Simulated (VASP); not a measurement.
## VSe2: the relaxed cell at several levels

Aim: relax VSe2 at several levels and hold each cell against experiment. The levels: LDA, PBEsol, r2SCAN, r2SCAN + rVV10, BLYP + D3(BJ), AM05 and HSE06. LASPH is on for some levels and off for others; the table marks which. The start is a cell from a database of measured crystal structures.

Program: VASP 6.6.1. Level of theory: LDA, spin-polarised from a ferromagnetic start (one magnetic atom a cell); plane waves and PAW (V_sv, Se), in the first sound run; inputs show where later runs differ. Results are calculated unless marked as measured.

**What experiment says.**

“Signatures of the Kondo effect in VSe2” (2017, arxiv:1709.00594) reports for VSe2, 1T polytype, by powder X-ray diffraction (polycrystalline, solid-state reaction, 300 K): lattice constant a (a, hexagonal cell) 3.35844 ± 3e-05 Å [polycrystalline sample with preferred orientation; room temperature]; lattice constant c (c, hexagonal cell) 6.10141 ± 5e-05 Å [polycrystalline sample with preferred orientation; room temperature].

The database entry behind the starting cell differs from later determinations by our own check (c about 0.5 % long), so it need not match the best structure at ambient conditions.

## 1. The structure

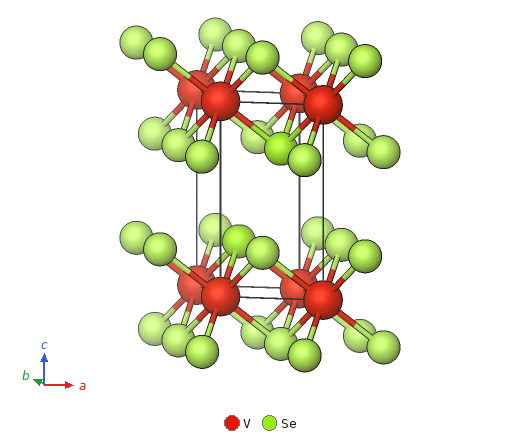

The starting structure, seen slightly off an axis (vanadium red, selenium green). Some periodic images of atoms are drawn too.

Structure file:

```cif
data_structure
_symmetry_space_group_name_H-M 'P-3m1'
_symmetry_Int_Tables_number 164
_cell_length_a 3.3550
_cell_length_b 3.3550
_cell_length_c 6.1340
_cell_angle_alpha 90.000
_cell_angle_beta 90.000
_cell_angle_gamma 120.000
_cell_volume 59.79
loop_
_atom_site_label
_atom_site_type_symbol
_atom_site_symmetry_multiplicity
_atom_site_Wyckoff_symbol
_atom_site_fract_x
_atom_site_fract_y
_atom_site_fract_z
_atom_site_occupancy
V1 V 1 a 0.00000 0.00000 0.00000 1
Se1 Se 2 d 0.33333 0.66667 0.25000 1
```

## 2. Relaxation with LDA

Properties are meant for the cell that this level of theory prefers, so cell and atoms are relaxed first (ISIF = 3) until forces and stress are small; EDIFFG sets the threshold. LDA, the lowest rung, knows the local density alone.

Contents of INCAR:

```
SYSTEM = VSe2
PREC = Accurate
ENCUT = 520
EDIFF = 1E-06
NELM = 100
ISMEAR = -1
SIGMA = 0.05
LREAL = .FALSE.
ALGO = Normal
GGA = CA
NBANDS = 20
ISPIN = 2
MAGMOM = 2 0 0
LMAXMIX = 4
LORBIT = 11
LWAVE = .FALSE.
LCHARG = .FALSE.
KPAR = 4
IBRION = 2
NSW = 60
ISIF = 3
EDIFFG = -0.01
```

Contents of POSCAR:

```
VSe2
1.0
    3.3550000000      0.0000000000      0.0000000000
   -1.6775000000      2.9055152297      0.0000000000
    0.0000000000      0.0000000000      6.1340000000
V Se
1 2
Direct
    0.0000000000      0.0000000000      0.0000000000
    0.3333333333      0.6666666667      0.2500000000
    0.6666666667      0.3333333333      0.7500000000
```

Contents of KPOINTS:

```
Automatic mesh
0
Gamma
9 9 5
0 0 0
```

PAW data sets: V_sv and Se (PBE family, release 64).

Started as:

```console
$ mpirun -np 4 vasp_std
```

What it wrote:

```text
[banner, memory and clock lines left out]
running    4 mpi-ranks, on    1 nodes
 distrk:  each k-point on    1 cores,    4 groups
 distr:  one band on    1 cores,    1 groups

 POSCAR found type information on POSCAR V Se
 POSCAR found :  2 types and       3 ions
|                                                                             |
|               ----> ADVICE to this user running VASP <----                  |
|                                                                             |
|     You enforced a specific xc type in the INCAR file but a different       |
|     [... a line on the potential file left out ...]
|     I HOPE YOU KNOW WHAT YOU ARE DOING!                                     |
|                                                                             |

 LDA part: xc-table for (Slater(with rela. corr.)+CA(PZ))
 , standard interpolation
 POSCAR, INCAR and KPOINTS ok, starting setup
 FFT: planning ... GRIDC
 FFT: planning ... GRID_SOFT
 FFT: planning ... GRID
 WAVECAR not read
 entering main loop
       N       E                     dE             d eps       ncg     rms          rms(c)
DAV:   1     0.194537439191E+03    0.19454E+03   -0.11976E+04  4040   0.117E+03
DAV:   2    -0.116706066188E+02   -0.20621E+03   -0.20003E+03  4300   0.322E+02
DAV:   3    -0.228759173384E+02   -0.11205E+02   -0.11031E+02  4712   0.726E+01
DAV:   4    -0.230219400150E+02   -0.14602E+00   -0.14588E+00  4556   0.847E+00
DAV:   5    -0.230230411833E+02   -0.11012E-02   -0.11011E-02  4692   0.822E-01    0.224E+01
DAV:   6    -0.260241391254E+02   -0.30011E+01   -0.71434E+01  4148   0.501E+01    0.251E+01
DAV:   7    -0.213016547419E+02    0.47225E+01   -0.85302E+01  4656   0.549E+01    0.102E+01
DAV:   8    -0.205864681135E+02    0.71519E+00   -0.30326E+00  4364   0.109E+01    0.442E+00
DAV:   9    -0.204640845387E+02    0.12238E+00   -0.51923E-01  4596   0.445E+00    0.110E+00
DAV:  10    -0.204591809188E+02    0.49036E-02   -0.37255E-02  4508   0.117E+00    0.526E-01
DAV:  11    -0.204571706509E+02    0.20103E-02   -0.63370E-03  4368   0.412E-01    0.132E-01
DAV:  12    -0.204573367054E+02   -0.16605E-03   -0.55925E-04  4480   0.156E-01    0.850E-02
DAV:  13    -0.204573775353E+02   -0.40830E-04   -0.21046E-04  4600   0.744E-02    0.626E-02
DAV:  14    -0.204574507184E+02   -0.73183E-04   -0.14470E-04  4784   0.563E-02    0.541E-02
DAV:  15    -0.204574928556E+02   -0.42137E-04   -0.59549E-05  4876   0.345E-02    0.451E-02
DAV:  16    -0.204575795083E+02   -0.86653E-04   -0.36956E-04  4660   0.866E-02    0.346E-02
DAV:  17    -0.204576435823E+02   -0.64074E-04   -0.41451E-04  4868   0.906E-02    0.235E-02
DAV:  18    -0.204576746836E+02   -0.31101E-04   -0.27615E-04  4808   0.718E-02    0.140E-02
DAV:  19    -0.204576882019E+02   -0.13518E-04   -0.32501E-04  4804   0.776E-02    0.453E-03
DAV:  20    -0.204576891531E+02   -0.95119E-06   -0.10657E-05  4460   0.192E-02    0.489E-03
DAV:  21    -0.204576891407E+02    0.12375E-07   -0.14278E-07  2252   0.250E-03
   1 F= -.20457689E+02 E0= -.20446146E+02  d E =-.204577E+02  mag=     0.0009
 curvature:   0.00 expect dE= 0.000E+00 dE for cont linesearch  0.000E+00
 trial: gam= 0.00000 g(F)=  0.591E-04 g(S)=  0.156E+00 ort = 0.000E+00 (trialstep = 0.100E+01)
 search vector abs. value=  0.157E+00
 bond charge predicted
       N       E                     dE             d eps       ncg     rms          rms(c)
DAV:   1    -0.226379819720E+02   -0.21803E+01   -0.40114E+01  4016   0.690E+01    0.158E+01
DAV:   2    -0.237094684689E+02   -0.10715E+01   -0.40094E+01  4152   0.454E+01    0.174E+01
DAV:   3    -0.208749572071E+02    0.28345E+01   -0.37450E+01  4504   0.379E+01    0.584E+00
DAV:   4    -0.205038240123E+02    0.37113E+00   -0.19963E+00  4176   0.108E+01    0.148E+00
DAV:   5    -0.204892650810E+02    0.14559E-01   -0.93170E-02  5248   0.206E+00    0.726E-01
DAV:   6    -0.204872674930E+02    0.19976E-02   -0.84017E-03  4464   0.765E-01    0.301E-01
DAV:   7    -0.204862247747E+02    0.10427E-02   -0.45731E-03  4432   0.470E-01    0.805E-02
DAV:   8    -0.204862434168E+02   -0.18642E-04   -0.87337E-04  4456   0.175E-01    0.727E-02
DAV:   9    -0.204862024472E+02    0.40970E-04   -0.17545E-04  4336   0.872E-02    0.171E-02
DAV:  10    -0.204862019100E+02    0.53712E-06   -0.91676E-06  4536   0.156E-02
   2 F= -.20486202E+02 E0= -.20476623E+02  d E =-.285128E-01  mag=     0.0000
[... from here on, the cycles between the ionic steps are left out ...]
   3 F= -.20507430E+02 E0= -.20497200E+02  d E =-.497409E-01  mag=     0.0000
   4 F= -.20526739E+02 E0= -.20516435E+02  d E =-.193086E-01  mag=     0.0000
   5 F= -.20526998E+02 E0= -.20516664E+02  d E =-.195681E-01  mag=    -0.0000
   6 F= -.20528260E+02 E0= -.20517958E+02  d E =-.126145E-02  mag=    -0.0000
   7 F= -.20531238E+02 E0= -.20521007E+02  d E =-.423985E-02  mag=    -0.0000
   8 F= -.20533326E+02 E0= -.20523045E+02  d E =-.632774E-02  mag=     0.0000
   9 F= -.20533890E+02 E0= -.20523618E+02  d E =-.564041E-03  mag=     0.0000
  10 F= -.20534550E+02 E0= -.20524260E+02  d E =-.122400E-02  mag=     0.0000
  11 F= -.20534629E+02 E0= -.20524358E+02  d E =-.793443E-04  mag=     0.0000
  12 F= -.20534795E+02 E0= -.20524575E+02  d E =-.245500E-03  mag=    -0.0000
  13 F= -.20534798E+02 E0= -.20524658E+02  d E =-.248547E-03  mag=    -0.0000
 curvature:  -0.28 expect dE=-0.280E-04 dE for cont linesearch -0.128E-04
 ZBRENT: bracketing found
 ZBRENT: interpolating
 opt :   1.4275  next Energy=   -20.534851 (dE=-0.301E-03)
 bond charge predicted
       N       E                     dE             d eps       ncg     rms          rms(c)
DAV:   1    -0.205354239927E+02   -0.62534E-03   -0.24770E-02  4176   0.164E+00    0.180E-01
DAV:   2    -0.205350216947E+02    0.40230E-03   -0.21125E-03  4240   0.301E-01    0.118E-01
DAV:   3    -0.205350073926E+02    0.14302E-04   -0.21167E-03  4376   0.316E-01    0.106E-01
DAV:   4    -0.205348554728E+02    0.15192E-03   -0.70696E-04  4424   0.164E-01    0.181E-02
DAV:   5    -0.205348527380E+02    0.27348E-05   -0.19836E-05  4496   0.303E-02    0.607E-03
DAV:   6    -0.205348524037E+02    0.33426E-06   -0.93118E-07  2496   0.577E-03
  14 F= -.20534852E+02 E0= -.20524678E+02  d E =-.302519E-03  mag=     0.0000
 curvature:  -1.16 expect dE=-0.195E-06 dE for cont linesearch -0.118E-06
 trial: gam= 0.00000 g(F)=  0.275E-08 g(S)=  0.165E-06 ort =-0.853E-05 (trialstep = 0.446E+00)
 search vector abs. value=  0.168E-06
 reached required accuracy - stopping structural energy minimisation
```

It took 1.9 min on 4 MPI ranks of Intel Xeon 6975P-C (Granite Rapids), shared host; peak memory 1 GiB; 7.4 min of CPU time.

Lines that name or quote the potential files are left out of all logs, and their timing lines are given in words.

From OUTCAR (step 2):

```text
ion  position               nearest neighbor table
   1  0.000  0.000  0.000-   2 2.47   3 2.47   3 2.47   2 2.47   3 2.47   2 2.47
   2  0.333  0.667  0.250-   1 2.47   1 2.47   1 2.47
   3  0.667  0.333  0.750-   1 2.47   1 2.47   1 2.47

  LATTYP: Found a hexagonal cell.
 ALAT       =     3.3550000000
 C/A-ratio  =     1.8283159463

 Subroutine GETGRP returns: Found 12 space group operations
 (whereof 12 operations were pure point group operations)

The static configuration has the point symmetry D_3d.

 Found     50 irreducible k-points:

   k-points           NKPTS =     50   k-points in BZ     NKDIM =     50   number of bands    NBANDS=     20

   dimension x,y,z NGX =    28 NGY =   28 NGZ =   48
   dimension x,y,z NGXF=    56 NGYF=   56 NGZF=   96

   ENCUT  =  520.0 eV  38.22 Ry    6.18 a.u.   6.24  6.24 11.41*2*pi/ulx,y,z

   NELECT =      25.0000    total number of electrons

 k-points in reciprocal lattice and weights: Automatic mesh
   0.00000000  0.00000000  0.00000000       0.002
   0.11111111  0.00000000  0.00000000       0.015
   0.22222222 -0.00000000  0.00000000       0.015
   0.33333333  0.00000000  0.00000000       0.015
   0.44444444 -0.00000000  0.00000000       0.015
   0.11111111  0.11111111  0.00000000       0.015
   0.22222222  0.11111111  0.00000000       0.030
   0.33333333  0.11111111  0.00000000       0.030
   0.44444444  0.11111111  0.00000000       0.015
[...]
-0.22222222 -0.44444444  0.40000000       0.030
   0.33333333  0.33333333  0.40000000       0.010

 average (electrostatic) potential at core
       1 -74.0578       2 -51.9344       3 -51.9344

 E-fermi :   6.1970

 spin component 1
 k-point     1 :       0.0000    0.0000    0.0000
  band No.  band energies     occupation
    ...
      9       3.8190      1.00000
     10       5.7907      0.99970
     11       5.9926      0.98348
     12       6.0842      0.90508
     13       6.0842      0.90508
     14       7.3212      0.00000
     15       7.3212      0.00000
     16       9.5445      0.00000
     17       9.5445      0.00000
     18      12.7634      0.00000
    ...

 k-point     2 :       0.1111    0.0000    0.0000
  band No.  band energies     occupation
    ...
      9       3.8633      1.00000
     10       5.2493      1.00000
     11       5.7412      0.99989
     12       5.8221      0.99945
     13       6.0638      0.93479
     14       6.9788      0.00000
     15       7.4362      0.00000
     16       9.0436      0.00000
     17       9.4770      0.00000
     18      13.6088      0.00000
    ...

 k-point     3 :       0.2222   -0.0000    0.0000
  band No.  band energies     occupation
    ...
      9       3.3853      1.00000
     10       3.9097      1.00000
     11       5.2402      1.00000
     12       5.3295      1.00000
     13       5.7532      0.99986
     14       6.9592      0.00000
     15       7.3645      0.00000
     16       9.0833      0.00000
     17       9.5056      0.00000
     18      13.8249      0.00000
    ...

 k-point     4 :       0.3333    0.0000    0.0000
  band No.  band energies     occupation
    ...
      9       2.0168      1.00000
     10       3.7979      1.00000
     11       4.1557      1.00000
     12       5.0070      1.00000
     13       5.6254      0.99999
     14       7.1724      0.00000
     15       7.2579      0.00000
     16       9.3798      0.00000
     17       9.6371      0.00000
     18      13.1622      0.00000
    ...

 k-point     5 :       0.4444   -0.0000    0.0000
  band No.  band energies     occupation
    ...
      9       2.3683      1.00000
     10       3.2082      1.00000
     11       3.6443      1.00000
     12       4.9603      1.00000
     13       5.5411      1.00000
     14       7.0965      0.00000
     15       7.5310      0.00000
     16       9.0534      0.00000
     17       9.7192      0.00000
     18      12.6158      0.00000
    ...

 k-point     6 :       0.1111    0.1111    0.0000
  band No.  band energies     occupation
    ...
      9       3.7768      1.00000
     10       4.2272      1.00000
     11       4.8019      1.00000
     12       5.7647      0.99982
     13       5.8999      0.99738
     14       7.0328      0.00000
     15       7.3710      0.00000
     16       8.9708      0.00000
     17       9.3190      0.00000
     18      14.2747      0.00000
    ...

  Total        0.0001510      0.0001510     -0.0031971     -0.0000000      0.0000000      0.0000000
  in kB        0.0044213      0.0044213     -0.0936288     -0.0000000      0.0000000      0.0000000
  external PRESSURE =      -0.0282621 kB  Pullay stress =       0.0000000 kB

  energy-cutoff  :      520.00
  volume of cell :       54.71
      direct lattice vectors                 reciprocal lattice vectors
     3.256520502 -0.000000000 -0.000000000     0.307076218  0.177290537  0.000000000
    -1.628260251  2.820229483  0.000000000     0.000000000  0.354581074  0.000000000
    -0.000000000 -0.000000000  5.956808581     0.000000000 -0.000000000  0.167875127

 POSITION                                       TOTAL-FORCE (eV/Angst)
 -----------------------------------------------------------------------------------
      0.00000      0.00000      0.00000        -0.000000      0.000000     -0.000000
     -0.00000      1.88015      1.55898         0.000000     -0.000000      0.000169
      1.62826      0.94008      4.39783         0.000000      0.000000     -0.000169
 -----------------------------------------------------------------------------------
    total drift:                               -0.000000      0.000000      0.000000

  FREE ENERGIE OF THE ION-ELECTRON SYSTEM (eV)
  ---------------------------------------------------
  free  energy   TOTEN  =       -20.5348524037 eV

  energy  without entropy=      -20.5145034753  energy(sigma->0) =      -20.52467794

 reached required accuracy - stopping structural energy minimisation

 total charge
# of ion       s       p       d       tot
------------------------------------------
    1        2.250   6.237   3.146  11.633
    2        1.488   2.319   0.062   3.868
    3        1.488   2.319   0.062   3.868
--------------------------------------------------
tot          5.225  10.875   3.269  19.370

 magnetization (x)
# of ion       s       p       d       tot
------------------------------------------
    1        0.000   0.000   0.000   0.000
    2        0.000  -0.000   0.000  -0.000
    3        0.000  -0.000   0.000  -0.000
--------------------------------------------------
tot          0.000  -0.000   0.000   0.000

[... 3 further parts left out ...]
```

The moments of the start collapse, so the state is non-magnetic; other starts or orders were not tried. The k-mesh is coarse for a metal. The bonds form layers, held to each other by dispersion, which LDA lacks; its overbinding stands in for it by accident. The PAW data sets were made with PBE, though LDA sets exist; this is a small mismatch. After so large a change of volume the plane waves of the start cell no longer fit, so the final stress carries a basis-set error. The run keeps the 12 symmetry operations of its start, so it cannot find a distortion of lower symmetry.

Step by step:

```tsv
step	energy less that of the first step (eV)	largest force (eV/Å)	pressure (GPa)	volume (Å³)
1	0.0000	0.0248	-4.52	59.79
2	-0.0285	0.8481	4.26	55.05
3	-0.0497	0.4861	0.48	56.85
4	-0.0691	0.1266	-0.03	56.27
5	-0.0693	0.0821	-0.08	56.20
6	-0.0706	0.0675	-0.17	56.12
7	-0.0735	0.0239	-0.46	55.87
8	-0.0756	0.0627	-0.95	55.36
9	-0.0762	0.0443	-0.74	55.20
10	-0.0769	0.0064	-0.18	54.76
11	-0.0769	0.0055	-0.14	54.76
12	-0.0771	0.0027	-0.04	54.73
13	-0.0771	0.0030	0.10	54.69
14	-0.0772	0.0002	0.00	54.71
```

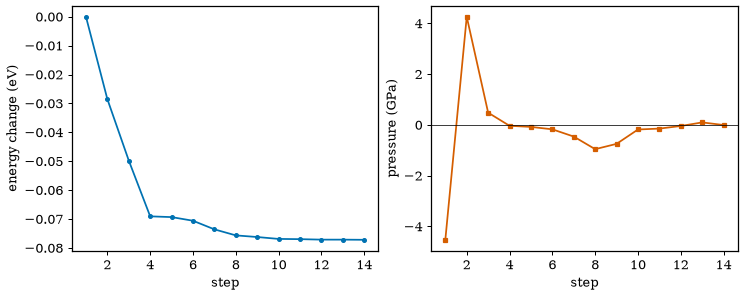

Energy and pressure along the relaxation.

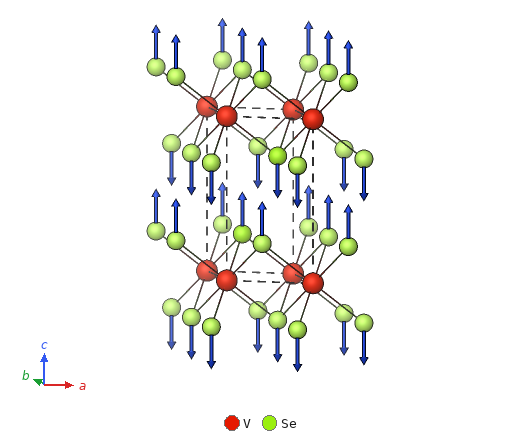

Displacements in the relaxation, exaggerated, measured against the changing cell; the longest in the cell stands for 0.07 Å. Some periodic images of atoms are drawn too.

```tsv
conventional cell, symmetrised	before	after	change
a (Å)	3.355	3.257	-2.9 %
b (Å)	3.355	3.257	-2.9 %
c (Å)	6.134	5.957	-2.9 %
volume (Å³/atom)	19.93	18.24	-8.5 %
```

The atoms that moved most (Å, as changes of fractional coordinates times the final cell):

```tsv
atom	dx	dy	dz	length
Se2	0.000	0.000	0.070	0.070
Se3	0.000	0.000	-0.070	0.070
```

Final coordinates:

```xyz
3
Lattice="3.2565 0.0000 0.0000 -1.6283 2.8202 0.0000 0.0000 0.0000 5.9568" Properties=species:S:1:pos:R:3 pbc="T T T"
V     0.0000    0.0000    0.0000
Se    0.0000    1.8802    1.5590
Se    1.6283    0.9401    4.3978
```

Numbers from this step:

| Property | Result |
| --- | --- |
| electrons | 25 |
| bands | 20 |
| irreducible k-points | 50 |
| symmetry operations | 12 |
| free energy (TOTEN) | -20.53 eV |
| energy at zero smearing | -20.52 eV |
| Fermi energy | 6.197 eV |
| pressure | -0.002826 GPa |
| metallic | yes |
| SCF cycles over all ionic steps | 114 |

The spin moment in the PAW sphere vanishes on all atoms.

It ends with forces under 0.001 eV/Å and a pressure of 0.00 GPa. The volume lies -8.5 % from that of the database's start, which holds the thermal and zero-point expansion of its experiment. LDA is known to overbind. The conventional cell has a = 3.257 and c = 5.957 Å. The moments are lost on the way, which shrinks a magnet's cell; a magnetic solution may have been missed.

[end of part 1 of 4]

[Lines on the potential files, build, host, timing and source positions are cut from VASP's logs without a mark.]

[Logs are printed without paths, hosts, clocks, repeated set-up lines and the standing remarks that a program may print on its own settings, such as how far it seeks lower states.]

[Hosts, paths, dates, database ids (printed as entryN), source tags and the programs' standing remarks are cut or masked in the printed files.]

[A measured line is paired with the nearest computed mode of its activity, which favours agreement.]

[In band tables of VASP the shares of atoms and orbitals are scaled to a sum of 1 inside the atoms' spheres.]
